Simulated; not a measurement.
## Charge state 0 of V_Br (site 1) in BaBr2 (Pnma)

Aim: the structure, spin and electronic states of V_Br (site 1) in BaBr2 (Pnma) with charge 0. The model is a cell of 48 host atoms with 1 Br taken out.

Calculated with an electronic-structure code; plane-wave PAW DFT, PBEsol; relaxation and single points of a defect supercell.

### 1. Set-up

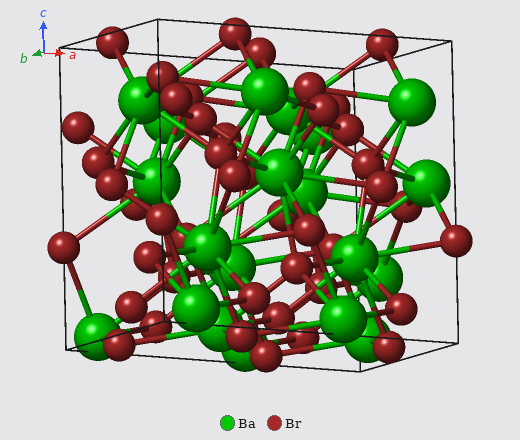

Start, viewed from a free direction; barium green, bromine red. Bonds to atoms that aren't drawn are left out. Some periodic images of atoms are drawn too.

The cell holds 47 atoms: 16 Ba and 31 Br. Its edges and angles: a = 16.301 Å, b = 12.755 Å, c = 9.828 Å, α = 90.0°, β = 90.0°, γ = 50.3°. It derives from BaBr2 (space group Pnma). Nearest the centre at fractional (0.451, 0.625, 0.331): Ba28 at 3.34 Å, Ba7 at 3.36 Å, Ba8 at 3.36 Å, Ba26 at 3.71 Å, Ba4 at 3.71 Å, Br21 at 3.76 Å, Br44 at 3.76 Å, Br16 at 3.81 Å.

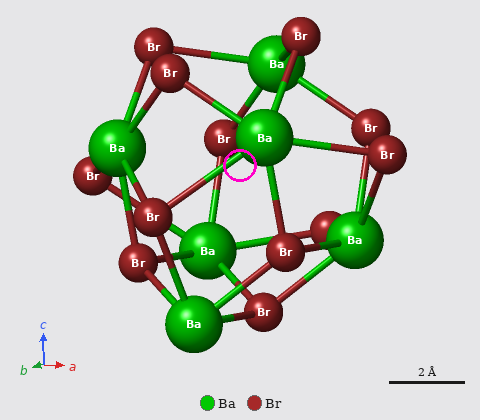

The atoms within 5 Å of the centre. A ring marks the centre wherever it is empty.

Structure file:

```xyz
47
Lattice="16.3012 0.0000 0.0000 8.1506 9.8114 0.0000 0.0000 0.0000 9.8277" Properties=species:S:1:pos:R:3 pbc="T T T"
Ba    2.0172    1.2264    8.6716
Ba   10.1678    6.1321    8.6716
Ba    6.1334    3.6793    1.1561
Ba   14.2840    8.5850    1.1561
Ba    6.0925    6.1321    6.0700
Ba    6.0925    1.2264    6.0700
Ba   10.2087    8.5850    3.7578
Ba   10.2087    3.6793    3.7578
Br    8.3780    6.1321    1.6628
Br    8.3780    1.2264    1.6628
Br    7.9232    8.5850    8.1649
Br    7.9232    3.6793    8.1649
Br    4.3027    1.2264    3.2510
Br    3.8479    3.6793    6.5767
Br   11.9985    8.5850    6.5767
Br   11.0605    8.5850    0.6900
Br   11.0605    3.6793    0.6900
Br    5.2407    6.1321    9.1377
Br    5.2407    1.2264    9.1377
Br    6.9852    3.6793    4.2238
Br   15.1358    8.5850    4.2238
Br    1.1654    1.2264    5.6039
Br    9.3160    6.1321    5.6039
Ba   10.1678    1.2264    8.6716
Ba   18.3184    6.1321    8.6716
Ba   14.2840    3.6793    1.1561
Ba   22.4346    8.5850    1.1561
Ba   14.2431    6.1321    6.0700
Ba   14.2431    1.2264    6.0700
Ba   18.3593    8.5850    3.7578
Ba   18.3593    3.6793    3.7578
Br   16.5286    6.1321    1.6628
Br   16.5286    1.2264    1.6628
Br   16.0738    8.5850    8.1649
Br   16.0738    3.6793    8.1649
Br   12.4533    1.2264    3.2510
Br   20.6039    6.1321    3.2510
Br   11.9985    3.6793    6.5767
Br   20.1491    8.5850    6.5767
Br   19.2111    8.5850    0.6900
Br   19.2111    3.6793    0.6900
Br   13.3913    6.1321    9.1377
Br   13.3913    1.2264    9.1377
Br   15.1358    3.6793    4.2238
Br   23.2864    8.5850    4.2238
Br    9.3160    1.2264    5.6039
Br   17.4666    6.1321    5.6039
```

Screening for the image-charge correction: ε∞ = (3.83, 3.85, 3.88), ε0 = (11.31, 10.18, 11.19), computed on the host (DFPT, PBEsol).

The cell's shortest repeat is 9.8 Å.

The total moment is held at 1 μB.

### 2. Relaxation, PBEsol

Each atom starts 0.03 Å or so off its site in a random direction: a symmetric start keeps its symmetry, and would miss off-centre moves and Jahn–Teller distortions. Forces are taken at the zone centre alone. The electron count is odd, so at least one spin is unpaired; this run locks the moment at 1 μB.

q0_M1.relax/input.yaml reads:

```yaml
crystal:
  lattice:
    - [8.15060853, 0.0, 0.0]
    - [8.15060853, 9.81140198, 0.0]
    - [0.0, 0.0, 9.82773325]
  atoms:
    - { symbol: Ba, position: [0.12249383, 0.125, 0.88236492] }
    - { symbol: Ba, position: [0.62249383, 0.625, 0.88236492] }
    - { symbol: Ba, position: [0.37750617, 0.375, 0.11763508] }
    - { symbol: Ba, position: [0.87750617, 0.875, 0.11763508] }
    - { symbol: Ba, position: [0.12249383, 0.625, 0.61763508] }
    - { symbol: Ba, position: [0.62249383, 0.125, 0.61763508] }
    - { symbol: Ba, position: [0.37750617, 0.875, 0.38236492] }
    - { symbol: Ba, position: [0.87750617, 0.375, 0.38236492] }
    - { symbol: Br, position: [0.40290231, 0.625, 0.16919966] }
    - { symbol: Br, position: [0.90290231, 0.125, 0.16919966] }
    - { symbol: Br, position: [0.09709769, 0.875, 0.83080034] }
    - { symbol: Br, position: [0.59709769, 0.375, 0.83080034] }
    - { symbol: Br, position: [0.40290231, 0.125, 0.33080034] }
    - { symbol: Br, position: [0.90290231, 0.625, 0.33080034] }
    - { symbol: Br, position: [0.09709769, 0.375, 0.66919966] }
    - { symbol: Br, position: [0.59709769, 0.875, 0.66919966] }
    - { symbol: Br, position: [0.48201341, 0.875, 0.0702132] }
    - { symbol: Br, position: [0.98201341, 0.375, 0.0702132] }
    - { symbol: Br, position: [0.01798659, 0.625, 0.9297868] }
    - { symbol: Br, position: [0.51798659, 0.125, 0.9297868] }
    - { symbol: Br, position: [0.48201341, 0.375, 0.4297868] }
    - { symbol: Br, position: [0.98201341, 0.875, 0.4297868] }
    - { symbol: Br, position: [0.01798659, 0.125, 0.5702132] }
    - { symbol: Br, position: [0.51798659, 0.625, 0.5702132] }
  supercell: [2, 1, 1]
  defects: [{ vacancy: 13 }]
basis:
  ecutwfc: 420
  xc_grid: 2
hamiltonian:
  xc: pbesol
kpoints:
  mp_grid: { grid: [1, 1, 1] }
magnetization:
  spin_polarized: true
  initial_magnetization: 1
  spin_locking: { lock_magnetization: hard }
scf:
  occupations: { method: fixed }
  max_iter: 100
output:
  forces: true
  charged_corrections:
    epsilon: [3.83, 3.85, 3.88]
    static_epsilon: [11.31, 10.18, 11.19]
relax:
  f_tol: 0.01
  max_steps: 80
  random_displacement: { amplitude: 0.03, seed: 4627 }
checkpoint:
  write: "../q0_M1.relax.run"
  compress: false
  write_wavefunctions: true
  write_every: 100000
```

Launch:

```bash
$ dft run input.yaml --threads 4 --pin off --max-ram 6594MiB --backend cpu --events-out ev --progress --plain --runs-dir out
```

Numbers of over 12 decimals in the logs are rounded to 6 here.

Output:

```text
[... repeated set-up lines and file paths are left out, and long positions are rounded to six places ...]
Engine: dft, aarch64-unknown-linux-gnu
Pseudopotentials: kind: paw
Pseudopotential: Ba, paw, valence charge 10, recommended cutoff 420 eV (normal), Ba.paw
Pseudopotential: Br, paw, valence charge 7, recommended cutoff 420 eV (normal), Br.paw
Functional definition: PBEsol
  exchange = pbesol_x
  correlation = pbesol_c
Crystal: 47 atoms, lattice volume = 1571.826 Å³
Basis set: ecut = 420 eV, 30695 PW (Γ), exchange–correlation on 240×180×144 points (8 copies of the dense FFT grid, shifted against one another)
Bands: 236, of which v1, the nominal top of the filled ones, is band 189 counted from 1 (188 counted from 0)
Symmetry: 1 space group operations
k-points: 1
Non-local potential: Ba, projectors of the file, l = 0: 3, l = 1: 2, l = 2: 2, l = 3: 2
Non-local potential: Br, projectors of the file, l = 0: 2, l = 1: 2, l = 2: 2
PAW form: soft (Blöchl's): semilocal exchange-correlation on the pseudo side does not see the compensation charge
PAW frozen core: Ba, regenerated for the run's functional, and the local potential with it (the file was generated under x = pbe(κ = 0.804, μ = 0.219515), c = pbe(β = 0.066725))
PAW frozen core: Br, regenerated for the run's functional, and the local potential with it (the file was generated under x = pbe(κ = 0.804, μ = 0.219515), c = pbe(β = 0.066725))
PAW one-centre angular grid: Ba, 194 points (default); XC on 64 Gauss nodes
PAW one-centre angular grid: Br, 110 points (default); XC on 64 Gauss nodes
Initial density: superposition of atomic densities (chi_scale 0.1, normalization cell, long waves kept (reshape's long-wave potential 0.18 eV rms))
Starting moments: Σ|m| = 1 μB on 47 of 47 sites
Initial wavefunctions: pseudopotential atomic-orbital guess
Functional: x = pbesol(κ = 0.804, μ = 0.123457), c = pbesol(β = 0.046)
SCF iter   1: F=—  HF=-178755.287298 eV  |F-HF|=—  |Δ(HF+E_count)|=         —  Δρ=1.73e-2 (↑1.73e-2 ↓1.70e-2)  dr2=5.06e1  dr2_m=1.95e-2  M=1.000 μB ∫|m|=1.015 μB  β_m=0.30  ethr=3.10e-3  ⟨swp⟩=17.0  Hψ=2782  notcnv=0  defer=84
preconditioner: auto → Resta (q_TF=auto, 2.151 Å⁻¹)  ε∞=3.4  [insulator: Δε(μ)=0.770 eV  Ē_g=11.314 eV  n_scr=268 (ndim 8)  ℏωp=17.4 eV  f_vac=0.000  ε∞_Penn≈3.4]
spin=Collinear: Resta preconditioning applied to the charge; magnetization (m = ρ↑ − ρ↓) channel mixes plain (no charge-response kernel on spin).
SCF iter   2: F=—  HF=-178743.650534 eV  |F-HF|=—  |Δ(HF+E_count)|=    1.16e1  Δρ=1.04e-2 (↑1.04e-2 ↓1.02e-2)  dr2=1.94e1  dr2_m=1.12e-2  M=1.000 μB ∫|m|=1.050 μB  β_m=0.53  ethr=3.10e-3  ⟨swp⟩=5.0  Hψ=743  notcnv=0  defer=89
SCF iter   3: F=—  HF=-178736.372684 eV  |F-HF|=—  |Δ(HF+E_count)|=    7.28e0  Δρ=2.63e-3 (↑2.60e-3 ↓2.63e-3)  dr2=8.70e-1  dr2_m=9.38e-4  M=1.000 μB ∫|m|=1.106 μB  β_m=0.76  ethr=3.10e-3  ⟨swp⟩=5.0  Hψ=824  notcnv=0  defer=90
SCF iter   4: F=—  HF=-178736.177602 eV  |F-HF|=—  |Δ(HF+E_count)|=   1.95e-1  Δρ=7.41e-4 (↑5.73e-4 ↓7.41e-4)  dr2=4.82e-2  dr2_m=3.49e-4  M=1.000 μB ∫|m|=1.056 μB  β_m=0.79  ethr=2.31e-4  ⟨swp⟩=6.0  Hψ=830  notcnv=0  defer=91
SCF iter   5: F=—  HF=-178736.185079 eV  |F-HF|=—  |Δ(HF+E_count)|=   7.48e-3  Δρ=2.41e-4 (↑1.71e-4 ↓2.41e-4)  dr2=4.01e-3  dr2_m=8.72e-5  M=1.000 μB ∫|m|=1.040 μB  β_m=0.89  ethr=1.28e-5  ⟨swp⟩=6.5  Hψ=656  notcnv=0  defer=91
SCF iter   6: F=—  HF=-178736.188275 eV  |F-HF|=—  |Δ(HF+E_count)|=   3.20e-3  Δρ=5.66e-5 (↑5.66e-5 ↓5.07e-5)  dr2=3.01e-4  dr2_m=2.46e-6  M=1.000 μB ∫|m|=1.040 μB  β_m=0.94  ethr=1.06e-6  ⟨swp⟩=4.0  Hψ=708  notcnv=0  defer=91
SCF iter   7: F=—  HF=-178736.188849 eV  |F-HF|=—  |Δ(HF+E_count)|=   5.73e-4  Δρ=1.18e-5 (↑9.83e-6 ↓1.18e-5)  dr2=1.11e-5  dr2_m=1.04e-7  M=1.000 μB ∫|m|=1.042 μB  β_m=0.97  ethr=7.98e-8  ⟨swp⟩=3.5  Hψ=803  notcnv=0  defer=91
SCF iter   8: F=-178736.188859 eV  HF=-178736.188859 eV  |F-HF|=1.13e-7  |Δ(HF+E_count)|=   1.09e-5  Δρ=2.90e-6 (↑2.71e-6 ↓2.90e-6)  dr2=6.79e-7  dr2_m=7.22e-9  M=1.000 μB ∫|m|=1.042 μB  ethr=6.63e-10  ⟨swp⟩=5.5  Hψ=1491  notcnv=0
SCF 1 converged in 8 iterations: F = -178736.188859 eV  dr2 = 6.79e-7
  greatest PAW one-centre occupation: 0.955 electrons in one spin orbital (limit 2), on the Ba atom at site 27 (counted from 0), in its partial waves of l = 0
relax step   1: F+E_penalty+E_count = -178736.18885928 eV  Δ(F+E_penalty+E_count) = +0.000e0 eV  max|allowed force component| = 1.933e-1 eV/Å  Δτ_max = 0.0000 Å  (8 SCF iters, dr2 threshold 2.50e-6 eV, accepted)
[... the SCF cycles and remarks between the steps are left out from here to the last step ...]
relax step   2: F+E_penalty+E_count = -178736.28643546 eV  Δ(F+E_penalty+E_count) = -9.758e-2 eV  max|allowed force component| = 1.248e-1 eV/Å  Δτ_max = 0.0821 Å  (6 SCF iters, dr2 threshold 2.34e-6 eV, accepted)
relax step   3: F+E_penalty+E_count = -178736.30844249 eV  Δ(F+E_penalty+E_count) = -2.201e-2 eV  max|allowed force component| = 1.682e-2 eV/Å  Δτ_max = 0.0576 Å  (6 SCF iters, dr2 threshold 9.74e-7 eV, accepted)
SCF iter   1: F=—  HF=-178736.310189 eV  |F-HF|=—  |Δ(HF+E_count)|=         —  Δρ=1.68e-4 (↑1.67e-4 ↓1.68e-4)  dr2=3.97e-3  dr2_m=6.63e-6  M=1.000 μB ∫|m|=1.045 μB  β_m=0.30  ethr=1.21e-5  ⟨swp⟩=6.0  Hψ=850  notcnv=0  defer=91
SCF iter   2: F=—  HF=-178736.309501 eV  |F-HF|=—  |Δ(HF+E_count)|=   6.88e-4  Δρ=1.14e-4 (↑1.13e-4 ↓1.14e-4)  dr2=1.72e-3  dr2_m=3.10e-6  M=1.000 μB ∫|m|=1.045 μB  β_m=0.58  ethr=1.05e-6  ⟨swp⟩=2.5  Hψ=720  notcnv=0  defer=91
SCF iter   3: F=—  HF=-178736.309007 eV  |F-HF|=—  |Δ(HF+E_count)|=   4.94e-4  Δρ=2.02e-5 (↑2.01e-5 ↓2.02e-5)  dr2=2.63e-5  dr2_m=4.65e-8  M=1.000 μB ∫|m|=1.045 μB  β_m=0.69  ethr=4.56e-7  ⟨swp⟩=2.0  Hψ=672  notcnv=0  defer=91
SCF iter   4: F=—  HF=-178736.309521 eV  |F-HF|=—  |Δ(HF+E_count)|=   5.14e-4  Δρ=5.28e-6 (↑4.96e-6 ↓5.28e-6)  dr2=2.47e-6  dr2_m=8.69e-9  M=1.000 μB ∫|m|=1.045 μB  β_m=0.77  ethr=6.97e-9  ⟨swp⟩=2.5  Hψ=668  notcnv=0  defer=87
SCF iter   5: F=—  HF=-178736.309522 eV  |F-HF|=—  |Δ(HF+E_count)|=   4.99e-7  Δρ=1.32e-6 (↑1.27e-6 ↓1.32e-6)  dr2=1.31e-7  dr2_m=1.54e-9  M=1.000 μB ∫|m|=1.045 μB  β_m=0.88  ethr=6.55e-10  ⟨swp⟩=2.5  Hψ=680  notcnv=0  defer=87
SCF iter   6: F=-178736.309522 eV  HF=-178736.309522 eV  |F-HF|=1.54e-9  |Δ(HF+E_count)|=   8.57e-8  Δρ=3.06e-7 (↑3.06e-7 ↓2.91e-7)  dr2=1.09e-8  dr2_m=3.25e-11  M=1.000 μB ∫|m|=1.045 μB  ethr=2.65e-11  ⟨swp⟩=4.5  Hψ=1493  notcnv=0
SCF 4 converged in 6 iterations: F = -178736.309522 eV  dr2 = 1.09e-8
relax step   4: F+E_penalty+E_count = -178736.30952175 eV  Δ(F+E_penalty+E_count) = -1.079e-3 eV  max|allowed force component| = 5.075e-3 eV/Å  Δτ_max = 0.0136 Å  (6 SCF iters, accepted)
NSCF: frozen V_eff on 1 k-points
the band table was solved once a step of the walk had ended and its energy, with any forces and stress, was formed, with the checks that follow a solve (2504 applications of the Hamiltonian). They found nothing against the state; [...]
SCF converged after 6 iterations
Stability checked in part: among states of this total moment the steps that led to this state did not find it unstable. No probe was made; neither looks for a lower state of another moment (fixed_total_moment; see scf.lower_state_search)
Magnetization: 1.0000 μB (189.0000 up, 188.0000 down)
Absolute magnetization: 1.0484 μB (∫|ρ↑−ρ↓|, with the PAW one-centre terms)
Spin contamination: 0.0010 ħ² per cell (⟨S²⟩ above its minimum at these occupations)
Per-site moments (μB) at R_I (Å): [(0.002693, 1.318671), (0.00066852, 1.321384), (0.000792811, 1.312992), [... 44 left out ...]
Free energy (F): -178736.309522 eV
Harris-Foulkes:  -178736.309522 eV  (|F-HF|=1.54e-9)
Internal energy: -178736.309522 eV  (E = F + TS)
E sigma→0 (E₀):  -178736.309522 eV
Fermi energy:    7.728937 (↑ 7.728937, ↓ 4.198207) eV
--- Per-component energies (eV) ---
  E_band       = -1286.836761
  E_kinetic    = 6857.945022
  E_local      = -11074.393924  (includes V_loc(G=0)·N_el)
  E_nonlocal   = 3120.108932
  E_hartree    = 3091.718331
  E_xc         = -10804.131951
  E_vxc        = -5422.996762  (∫ρ·V_xc dr)
  E_paw        = -150533.413399  (= ΣΔE_a)
  E_vpaw       = -950.937443  (= ΣTr[D̂ρ^β])
  E_aug_tail   = -0.000033  (compensation charges beyond the density's cutoff)
  E_ewald      = -19399.425810
  E_core_change = 5.283310  (= ΣΔE_core)
  E_smearing   = -0.000000  (= −TS)
  E_closure    = 0.000000  (closes the sum)
  Σ components = -178736.309522   (vs F -178736.309522, Δ=0.00e0)
--- Forces (eV/Å), atoms counted from 1 ---
  atom   1  Ba    -0.00053930    -0.00118564    -0.00061609
  atom   2  Ba    -0.00146308    -0.00075304    -0.00025788
  [... 1 atom left out ...]
  atom   4  Ba     0.00017504     0.00191269    -0.00054084
  [... 2 atoms left out ...]
  atom   7  Ba     0.00155655    -0.00507455    -0.00046356
  atom   8  Ba     0.00066788     0.00438252     0.00011624
  [... 7 atoms left out ...]
  atom  16  Br     0.00177286     0.00116188    -0.00011885
  atom  17  Br     0.00188199    -0.00054553     0.00145941
  [... 3 atoms left out ...]
  atom  21  Br    -0.00139380     0.00036988    -0.00133888
  [... 1 atom left out ...]
  atom  23  Br    -0.00021988     0.00059455     0.00281352
  [... 2 atoms left out ...]
  atom  26  Ba    -0.00088810    -0.00184123    -0.00155268
  [... 1 atom left out ...]
  atom  28  Ba    -0.00126616     0.00022030    -0.00174414
  [... 15 atoms left out ...]
  atom  44  Br    -0.00096701    -0.00076011    -0.00167559
  [... 3 atoms left out ...]
  max |Σ_I F_I| component: 3.74e-5 eV/Å
--- Band table (eV) ---
  k-point 0 ↑: bands = ["-21.4374", "-21.4325", "-21.4295", "-21.4266", [... 228 left out ...] "10.4982", "10.5430", "10.5716", "10.6019"]
  k-point 0 ↓: bands = ["-21.4315", "-21.4275", "-21.4234", "-21.4224", [... 228 left out ...] "10.5316", "10.5782", "10.5905", "10.6115"]
--- Relaxed structure (4 steps of the walk, 4 accepted, 0 SCFs on fresh bases) ---
  F+E_penalty+E_count = -178736.30952175 eV   max|allowed force component| = 5.075e-3 eV/Å
  atoms:
    - { symbol: Ba, position: [0.063677, 0.122108, 0.886608] }
    - { symbol: Ba, position: [0.312850, 0.624750, 0.887352] }
    [... 1 atom left out ...]
    - { symbol: Ba, position: [0.439829, 0.877792, 0.110570] }
    [... 2 atoms left out ...]
    - { symbol: Ba, position: [0.185216, 0.878097, 0.386397] }
    - { symbol: Ba, position: [0.438698, 0.371225, 0.386375] }
    [... 7 atoms left out ...]
    - { symbol: Br, position: [0.245921, 0.872205, 0.078284] }
    - { symbol: Br, position: [0.493402, 0.377176, 0.078210] }
    [... 3 atoms left out ...]
    - { symbol: Br, position: [0.489063, 0.870392, 0.424416] }
    [... 1 atom left out ...]
    - { symbol: Br, position: [0.260865, 0.624626, 0.573042] }
    [... 2 atoms left out ...]
    - { symbol: Ba, position: [0.692935, 0.371482, 0.110661] }
    [... 1 atom left out ...]
    - { symbol: Ba, position: [0.559207, 0.624614, 0.617400] }
    [... 15 atoms left out ...]
    - { symbol: Br, position: [0.734830, 0.378859, 0.424474] }
    [... 3 atoms left out ...]
```

It took 82 s on 4 threads of Arm Neoverse V1, shared host; peak memory 2.5 GiB.

Step by step:

```tsv
step	energy less that of the first step (eV)	largest force component (eV/Å)
1	0.0000	0.1933
2	-0.0976	0.1248
3	-0.1196	0.0168
4	-0.1207	0.0051
```

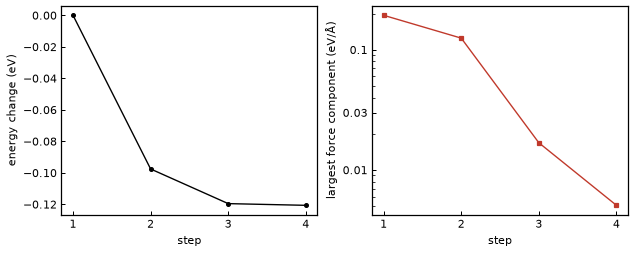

Energy and largest force along the relaxation.

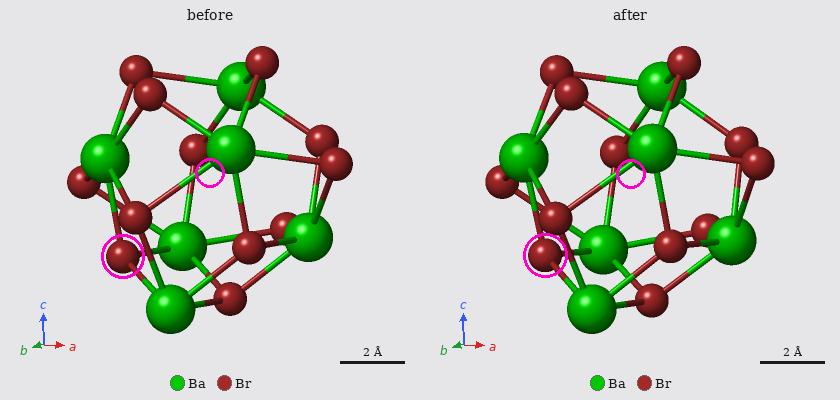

Before and after: the atoms that start within 5 Å of the centre. Br16, which moves most, is ringed if it is among them. A ring with no atom in it marks the empty centre.

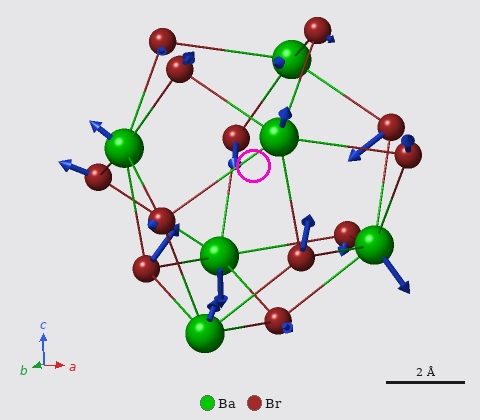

Displacements in the relaxation from the typed sites near the centre, exaggerated, the mean shift taken out; the longest in the cell stands for 0.10 Å. A ring marks the centre wherever it is empty.

The atoms that moved most (Å, from the sites as typed, ahead of the random displacement, the mean shift of all atoms taken out):

```tsv
atom	dx	dy	dz	length
Br16	0.062	-0.024	0.076	0.101
Br17	0.061	0.025	0.075	0.100
Br21	-0.065	-0.042	-0.056	0.096
Br44	-0.065	0.041	-0.056	0.095
Ba4	0.045	0.031	-0.073	0.091
Ba26	0.044	-0.031	-0.072	0.090
Br12	0.056	0.018	0.044	0.073
Br11	0.055	-0.016	0.044	0.072
```

The largest force component ends at 0.0051 eV/Å, within the tolerance of 0.01 eV/Å. The energy fell by 0.12 eV, counted from the randomly displaced start.

Neighbours of the ideal centre at the end:

```tsv
atom	distance (Å)
Ba28	3.318
Ba7	3.413
Ba8	3.418
Br21	3.670
Br44	3.675
Br16	3.718
Br17	3.723
Ba4	3.786
Ba26	3.790
```

(Part 1 of 2 ends here.)

[Logs are printed without paths, hosts, clocks, repeated set-up lines and the standing remarks that a program may print on its own settings, such as how far it seeks lower states.]

[Hosts, paths, dates, database ids (printed as entryN), source tags and the programs' standing remarks are cut or masked in the printed files.]

[A defect's name tells the site on which it was built; relaxed atoms can leave that site.]

[For some hosts the program warned that the k-mesh of the response run may be too coarse for force constants and the static dielectric constant; such warnings are not shown here.]
